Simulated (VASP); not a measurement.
**CdSe (Cadmoselite): optical spectrum**

What does the band structure of CdSe (Cadmoselite) give for its optical response? The cell is of the wurtzite type, one of the forms listed for this formula. Left out of this account: 1 further run (dielectric: left out by a picked rule on small gaps (direct gap under 1 eV, or under 0.5 eV with spin-orbit coupling)). The start is a cell from a database of measured crystal structures.

Main program and level: VASP 6.6.1; PBE; plane waves and PAW (Cd, Se), in the first sound run; inputs show where later runs differ.

The database entry behind the starting cell differs from later determinations by our own check (inner coordinate of an old entry), so it need not match the best structure at ambient conditions.

### Step 1. Starting point

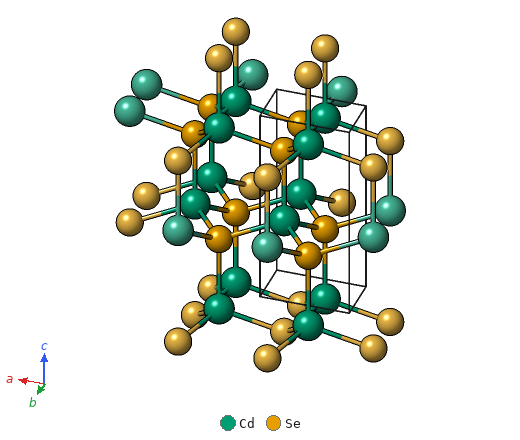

Start, viewed from a free direction; cadmium teal, selenium orange. 2×2×1 cells are drawn. Some periodic images of atoms are drawn too.

### Step 2. Ground state

The ground state comes first.

Input file INCAR:

```
SYSTEM = CdSe
PREC = Accurate
ENCUT = 400
EDIFF = 1E-07
NELM = 100
ISMEAR = 0
SIGMA = 0.05
LREAL = .FALSE.
ALGO = Normal
GGA = PE
NBANDS = 24
LORBIT = 11
LWAVE = .FALSE.
LCHARG = .FALSE.
KPAR = 4
```

Input file POSCAR:

```
CdSe
1.0
    4.3000000000      0.0000000000      0.0000000000
   -2.1500000000      3.7239092363      0.0000000000
    0.0000000000      0.0000000000      7.0200000000
Cd Se
2 2
Direct
    0.6666666667      0.3333333333      0.5000000000
    0.3333333333      0.6666666667      0.0000000000
    0.6666666667      0.3333333333      0.8850000000
    0.3333333333      0.6666666667      0.3850000000
```

Input file KPOINTS:

```
Automatic mesh
0
Gamma
6 6 3
0 0 0
```

Potentials, in the order of the species: Cd and Se (PBE family, release 64).

Launch:

```sh
$ mpirun -np 4 vasp_std
```

What it wrote:

```text
[banner, memory and clock lines left out]
running    4 mpi-ranks, on    1 nodes
 distrk:  each k-point on    1 cores,    4 groups
 distr:  one band on    1 cores,    1 groups

 POSCAR found type information on POSCAR CdSe
 POSCAR found :  2 types and       4 ions
 LDA part: xc-table for (Slater+PW92), standard interpolation
 POSCAR, INCAR and KPOINTS ok, starting setup
 FFT: planning ... GRIDC
 FFT: planning ... GRID_SOFT
 FFT: planning ... GRID
 WAVECAR not read
 entering main loop
       N       E                     dE             d eps       ncg     rms          rms(c)
DAV:   1     0.211112316580E+03    0.21111E+03   -0.15170E+04   672   0.110E+03
DAV:   2    -0.146456432982E+01   -0.21258E+03   -0.20789E+03   768   0.302E+02
DAV:   3    -0.115822512707E+02   -0.10118E+02   -0.10087E+02   832   0.677E+01
DAV:   4    -0.116503422105E+02   -0.68091E-01   -0.68076E-01   736   0.536E+00
DAV:   5    -0.116508883117E+02   -0.54610E-03   -0.54601E-03   848   0.435E-01    0.894E+00
DAV:   6    -0.109278777508E+02    0.72301E+00   -0.14550E+00   808   0.118E+01    0.700E+00
DAV:   7    -0.108942175915E+02    0.33660E-01   -0.60789E-01   784   0.408E+00    0.257E+00
DAV:   8    -0.108915674862E+02    0.26501E-02   -0.66962E-02   720   0.270E+00    0.391E-01
DAV:   9    -0.108915866256E+02   -0.19139E-04   -0.88117E-03   752   0.114E+00    0.118E-01
DAV:  10    -0.108917190905E+02   -0.13246E-03   -0.97659E-04   784   0.355E-01    0.739E-02
DAV:  11    -0.108918137207E+02   -0.94630E-04   -0.21123E-04   712   0.895E-02    0.212E-02
DAV:  12    -0.108918078240E+02    0.58967E-05   -0.67282E-05   856   0.889E-02    0.100E-02
DAV:  13    -0.108918090749E+02   -0.12509E-05   -0.14547E-05   720   0.375E-02    0.454E-03
DAV:  14    -0.108918093033E+02   -0.22838E-06   -0.10319E-06   752   0.512E-03    0.275E-03
DAV:  15    -0.108918094058E+02   -0.10252E-06   -0.21375E-07   592   0.450E-03    0.134E-03
DAV:  16    -0.108918094939E+02   -0.88115E-07   -0.30893E-08   528   0.118E-03
   1 F= -.10891809E+02 E0= -.10891809E+02  d E =-.113174E-13
```

Run time: 11 s. Hardware: 4 MPI ranks of Intel Xeon Platinum 8259CL at 2.50GHz (Skylake/Cascade Lake), shared host; peak memory 0.74 GiB.

The logs omit lines about the potential files and the build; timing stands in the text.

OUTCAR, selected parts (step 2):

```text
ion  position               nearest neighbor table
   1  0.667  0.333  0.500-   4 2.61   4 2.61   4 2.61   3 2.70
   2  0.333  0.667  0.000-   3 2.61   3 2.61   3 2.61   4 2.70
   3  0.667  0.333  0.885-   2 2.61   2 2.61   2 2.61   1 2.70
   4  0.333  0.667  0.385-   1 2.61   1 2.61   1 2.61   2 2.70

  LATTYP: Found a hexagonal cell.
 ALAT       =     4.3000000000
 C/A-ratio  =     1.6325581395

 Subroutine GETGRP returns: Found 12 space group operations
 (whereof  6 operations were pure point group operations)

The static configuration has the point symmetry C_3v.
 The point group associated with its full space group is C_6v.

 Found     14 irreducible k-points:

   k-points           NKPTS =     14   k-points in BZ     NKDIM =     14   number of bands    NBANDS=     24

   dimension x,y,z NGX =    28 NGY =   28 NGZ =   48
   dimension x,y,z NGXF=    56 NGYF=   56 NGZF=   96

   ENCUT  =  400.0 eV  29.40 Ry    5.42 a.u.   7.01  7.01 11.45*2*pi/ulx,y,z

   NELECT =      36.0000    total number of electrons

 k-points in reciprocal lattice and weights: Automatic mesh
   0.00000000  0.00000000  0.00000000       0.009
   0.16666667 -0.00000000  0.00000000       0.056
   0.33333333 -0.00000000  0.00000000       0.056
   0.50000000 -0.00000000  0.00000000       0.028
   0.16666667  0.16666667  0.00000000       0.056
   0.33333333  0.16666667  0.00000000       0.111
   0.33333333  0.33333333  0.00000000       0.019
   0.00000000  0.00000000  0.33333333       0.019
   0.16666667 -0.00000000  0.33333333       0.111
[...]
0.33333333  0.16666667  0.33333333       0.222
   0.33333333  0.33333333  0.33333333       0.037

 average (electrostatic) potential at core
       1 -39.9781       2 -39.9781       3 -56.4340       4 -56.4340

 E-fermi :   1.1879

 k-point     1 :       0.0000    0.0000    0.0000
  band No.  band energies     occupation
    ...
     14       0.2213      2.00000
     15       0.2213      2.00000
     16       0.9299      2.00000
     17       0.9398      2.00000
     18       0.9398      2.00000
     19       1.6392      0.00000
     20       3.0543      0.00000
     21       6.8127      0.00000
     22       6.8127      0.00000
     23       7.0719      0.00000
    ...

 k-point     2 :       0.1667   -0.0000    0.0000
  band No.  band energies     occupation
    ...
     14      -0.8623      2.00000
     15      -0.4854      2.00000
     16      -0.1129      2.00000
     17       0.7235      2.00000
     18       0.7418      2.00000
     19       2.9593      0.00000
     20       4.0437      0.00000
     21       6.2178      0.00000
     22       7.1380      0.00000
     23       7.2388      0.00000
    ...

 k-point     3 :       0.3333   -0.0000    0.0000
  band No.  band energies     occupation
    ...
     14      -2.1400      2.00000
     15      -1.7055      2.00000
     16      -0.6722      2.00000
     17       0.1733      2.00000
     18       0.3050      2.00000
     19       3.9487      0.00000
     20       4.3557      0.00000
     21       6.0442      0.00000
     22       6.7830      0.00000
     23       7.6100      0.00000
    ...

  Total        2.5764946      2.5764946      1.0960962      0.0000000      0.0000000      0.0000000
  in kB       36.7227478     36.7227478     15.6226466      0.0000000      0.0000000      0.0000000
  external PRESSURE =      29.6893808 kB  Pullay stress =       0.0000000 kB

  energy-cutoff  :      400.00
  volume of cell :      112.41
      direct lattice vectors                 reciprocal lattice vectors
     4.300000000  0.000000000  0.000000000     0.232558140  0.134267504  0.000000000
    -2.150000000  3.723909236  0.000000000     0.000000000  0.268535009  0.000000000
     0.000000000  0.000000000  7.020000000     0.000000000  0.000000000  0.142450142

 POSITION                                       TOTAL-FORCE (eV/Angst)
 -----------------------------------------------------------------------------------
      2.15000      1.24130      3.51000         0.000000     -0.000000      0.292170
     -0.00000      2.48261      0.00000        -0.000000      0.000000      0.292170
      2.15000      1.24130      6.21270         0.000000      0.000000     -0.292170
     -0.00000      2.48261      2.70270        -0.000000     -0.000000     -0.292170
 -----------------------------------------------------------------------------------
    total drift:                               -0.000000     -0.000000      0.000161

  FREE ENERGIE OF THE ION-ELECTRON SYSTEM (eV)
  ---------------------------------------------------
  free  energy   TOTEN  =       -10.8918094939 eV

  energy  without entropy=      -10.8918094939  energy(sigma->0) =      -10.89180949

 total charge
# of ion       s       p       d       tot
------------------------------------------
    1        0.445   0.316   9.552  10.312
    2        0.445   0.316   9.552  10.312
    3        1.443   2.401   0.022   3.867
    4        1.443   2.401   0.022   3.867
--------------------------------------------------
tot          3.775   5.434  19.148  28.358

[... 3 further parts left out ...]
```

The gap is read on the k-mesh alone, so it is an upper bound where the band edges lie off the mesh.

A gap read on the k-mesh alone can miss the band edges.

This step gave:

- free energy (TOTEN): -10.89 eV
- Fermi energy: 1.188 eV
- pressure: 2.969 GPa
- gap on the k-mesh: 0.6994 eV
- least direct gap on the k-mesh: 0.6994 eV

The cell has a gap of 0.699 eV on this mesh and a pressure of +3.0 GPa, which holds the misfit of the given cell and coordinates with this functional, and any error of cutoff, mesh and data sets. Spin-orbit coupling is left out, which can shift or reorder these edges. Forces of up to 0.29 eV/Å remain in these settings.

### Step 3. Spectrum

LOPTICS sums the direct transitions; the mesh is finer and NBANDS larger than for the ground state.

INCAR: that of step 2 with these lines changed.

```diff
@@ -10,4 +10,3 @@
 GGA = PE
-NBANDS = 24
-LORBIT = 11
+NBANDS = 68
 LWAVE = .FALSE.
@@ -15 +14,4 @@
 KPAR = 4
+LOPTICS = .TRUE.
+NEDOS = 2000
+CSHIFT = 0.1
```

POSCAR is that of step 2.

Input file KPOINTS:

```
Automatic mesh
0
Gamma
9 9 5
0 0 0
```

Launch:

```sh
$ mpirun -np 4 vasp_std
```

What it wrote:

```text
[... set-up lines as in an earlier step ...]
 entering main loop
       N       E                     dE             d eps       ncg     rms          rms(c)
DAV:   1     0.269552155178E+03    0.26955E+03   -0.12008E+04  4896   0.387E+02
DAV:   2     0.376633997587E+01   -0.26579E+03   -0.23599E+03  5632   0.144E+02
DAV:   3    -0.115754225294E+02   -0.15342E+02   -0.15152E+02  5756   0.376E+01
DAV:   4    -0.116541726795E+02   -0.78750E-01   -0.78727E-01  5616   0.280E+00
DAV:   5    -0.116544616702E+02   -0.28899E-03   -0.28898E-03  5604   0.145E-01    0.893E+00
DAV:   6    -0.109441384743E+02    0.71032E+00   -0.22256E-01  5880   0.417E+00    0.692E+00
DAV:   7    -0.108970379184E+02    0.47101E-01   -0.17151E-01  5720   0.122E+00    0.261E+00
DAV:   8    -0.108983596290E+02   -0.13217E-02   -0.29667E-02  5452   0.800E-01    0.373E-01
DAV:   9    -0.108983311228E+02    0.28506E-04   -0.14736E-03  5744   0.190E-01    0.141E-01
DAV:  10    -0.108985574025E+02   -0.22628E-03   -0.23191E-04  5432   0.590E-02    0.651E-02
DAV:  11    -0.108986440176E+02   -0.86615E-04   -0.49291E-05  5492   0.193E-02    0.183E-02
DAV:  12    -0.108986528145E+02   -0.87969E-05   -0.55038E-06  5724   0.600E-03    0.703E-03
DAV:  13    -0.108986542775E+02   -0.14630E-05   -0.19069E-06  5404   0.340E-03    0.156E-03
DAV:  14    -0.108986543230E+02   -0.45523E-07   -0.62012E-08  5624   0.820E-04
   1 F= -.10898654E+02 E0= -.10898654E+02  d E =-.177686E-10
 optical routines
 imaginary and real dielectric function
 recalculating local potential from charge density
 direction            1
 direction            2
 direction            3
```

Wall time 50 s (4 MPI ranks); peak memory 1.4 GiB; 2.7 min of CPU time.

Parts of OUTCAR (step 3):

```text
 Found     36 irreducible k-points:

   k-points           NKPTS =     36   k-points in BZ     NKDIM =     36   number of bands    NBANDS=     68

   NELECT =      36.0000    total number of electrons

 E-fermi :   1.1367

 k-point     1 :       0.0000    0.0000    0.0000
  band No.  band energies     occupation
    ...
     14       0.2187      2.00000
     15       0.2187      2.00000
     16       0.9269      2.00000
     17       0.9369      2.00000
     18       0.9369      2.00000
     19       1.6377      0.00000
     20       3.0533      0.00000
     21       6.8120      0.00000
     22       6.8120      0.00000
     23       7.0711      0.00000
    ...

 k-point     2 :       0.1111    0.0000    0.0000
  band No.  band energies     occupation
    ...
     14      -0.3611      2.00000
     15       0.0551      2.00000
     16       0.0558      2.00000
     17       0.8358      2.00000
     18       0.8483      2.00000
     19       2.4717      0.00000
     20       3.6181      0.00000
     21       6.4342      0.00000
     22       7.0254      0.00000
     23       7.2191      0.00000
    ...

  Total        2.5667876      2.5667876      1.0940201      0.0000000      0.0000000      0.0000000
  in kB       36.5843934     36.5843934     15.5930563      0.0000000      0.0000000      0.0000000
  external PRESSURE =      29.5872810 kB  Pullay stress =       0.0000000 kB

 POSITION                                       TOTAL-FORCE (eV/Angst)
 -----------------------------------------------------------------------------------
      2.15000      1.24130      3.51000         0.000000     -0.000000      0.291405
     -0.00000      2.48261      0.00000        -0.000000     -0.000000      0.291405
      2.15000      1.24130      6.21270         0.000000      0.000000     -0.291405
     -0.00000      2.48261      2.70270         0.000000     -0.000000     -0.291405
 -----------------------------------------------------------------------------------
    total drift:                               -0.000000     -0.000000      0.000176

  FREE ENERGIE OF THE ION-ELECTRON SYSTEM (eV)
  ---------------------------------------------------
  free  energy   TOTEN  =       -10.8986543230 eV

  energy  without entropy=      -10.8986543230  energy(sigma->0) =      -10.89865432

 plasma frequency squared (from intraband transitions) (eV^2)
  --------------------------------------------------------------------------------------
       0.000       0.000       0.000
       0.000       0.000       0.000
       0.000       0.000       0.000

[... 7 parts as in an earlier step ...]

[... 6 further parts left out ...]
```

These are independent-particle spectra without excitons or local fields, and fine structure depends on the mesh and on CSHIFT.

This step gave:

```
free energy (TOTEN)            : -10.90 eV
Fermi energy                   : 1.137 eV
pressure                       : 2.959 GPa
gap on the k-mesh              : 0.7008 eV
least direct gap on the k-mesh : 0.7008 eV
```

The imaginary dielectric function has structure finer than the step of the table below, so its rows give means over 1 eV, whole bins alone (the curve runs from 0 to 25.0 eV). Peaks (eV: height): xx 0.7: 5.20, 1.6: 3.74, 3.0: 5.20, 3.9: 7.90, 4.6: 10.4, 5.0: 7.77, 6.2: 9.51; zz 0.7: 5.42, 1.6: 4.79, 3.6: 9.02, 4.1: 12.7, 5.0: 6.14, 6.2: 9.72, 7.6: 6.54.

Absorption under the direct gap is the tail of the CSHIFT broadening, and fine structure depends on the mesh. The imaginary dielectric function by photon energy; means over each step:

| photon energy (eV) | xx | zz |
| --- | --- | --- |
| 1 | 1.86 | 1.95 |
| 2 | 2.29 | 2.25 |
| 3 | 3.84 | 3.20 |
| 4 | 7.11 | 9.00 |
| 5 | 7.13 | 5.96 |
| 6 | 7.91 | 7.60 |
| 7 | 6.65 | 5.93 |
| 8 | 4.10 | 4.18 |
| 9 | 2.28 | 2.39 |
| 10 | 1.54 | 1.62 |
| 11 | 1.38 | 1.24 |
| 12 | 0.851 | 0.916 |
| 13 | 0.824 | 0.801 |
| 14 | 0.811 | 0.909 |
| 15 | 0.667 | 0.661 |
| 16 | 0.558 | 0.562 |
| 17 | 0.487 | 0.469 |
| 18 | 0.423 | 0.392 |
| 19 | 0.426 | 0.428 |
| 20 | 0.406 | 0.453 |
| 21 | 0.401 | 0.455 |
| 22 | 0.334 | 0.351 |
| 23 | 0.291 | 0.290 |
| 24 | 0.291 | 0.295 |

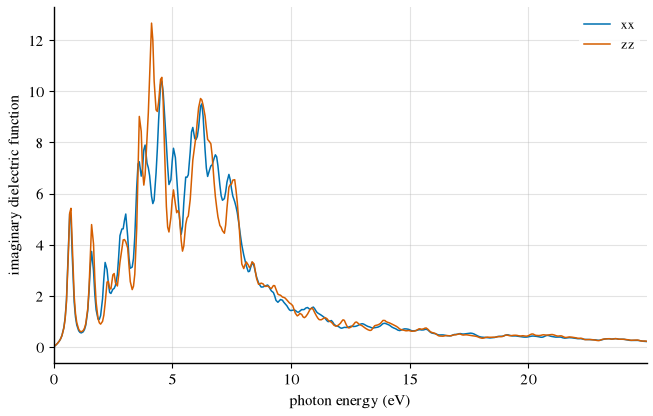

Imaginary dielectric function, plotted against photon energy.

Table of real dielectric function by photon energy:

| photon energy (eV) | xx | zz |
| --- | --- | --- |
| 0 | 8.93 | 8.93 |
| 2 | 8.38 | 7.31 |
| 4 | 5.63 | 9.42 |
| 6 | 2.56 | 4.22 |
| 8 | -2.84 | -2.23 |
| 10 | -0.981 | -1.19 |
| 12 | -0.455 | -0.189 |
| 14 | 0.00703 | 0.0283 |
| 16 | 0.104 | 0.0721 |
| 18 | 0.301 | 0.365 |
| 20 | 0.500 | 0.562 |
| 22 | 0.471 | 0.445 |
| 24 | 0.540 | 0.549 |

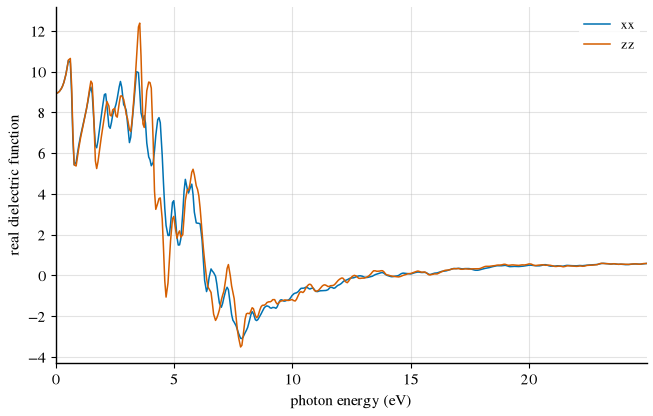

Real dielectric function against photon energy.

(Part 1 of 2 ends here.)

[Lines on the potential files, build, host, timing and source positions are cut from VASP's logs without a mark.]

[Logs are printed without paths, hosts, clocks, repeated set-up lines and the standing remarks that a program may print on its own settings, such as how far it seeks lower states.]

[Hosts, paths, dates, database ids (printed as entryN), source tags and the programs' standing remarks are cut or masked in the printed files.]
